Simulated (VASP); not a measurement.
# Atoms in Si₃N₄

Si₃N₄ (space group P6₃/m, No. 176), a = 7.627 Å and c = 2.911 Å. Cell and atoms were relaxed with PBEsol in VASP.

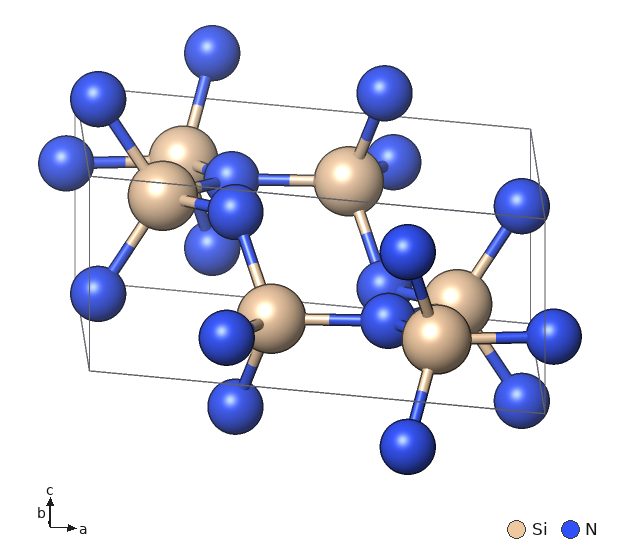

The frame is the conventional cell. Atoms beyond the cell are drawn where they complete the neighbours of those inside.

## Exercises

1. How many N atoms surround each Si, and how are they arranged?
2. And seen from N: to which atoms is it bound?
3. Which formula do these two numbers give?

## Answers

1. Four N, at the corners of a tetrahedron, 1.73–1.74 Å away.
2. To three Si.
3. Each Si has 4 bonds to N and each N has 3 to Si, so there are 4/3 N for each Si: Si₃N₄.

Cost of the run (VASP, cell relaxation, PBEsol, Si3N4, 14 atoms, k-mesh 4×4×8, cutoff 520 eV): 3 min of wall time on 16 MPI ranks of AMD EPYC 7R43 (Zen 3), shared host.
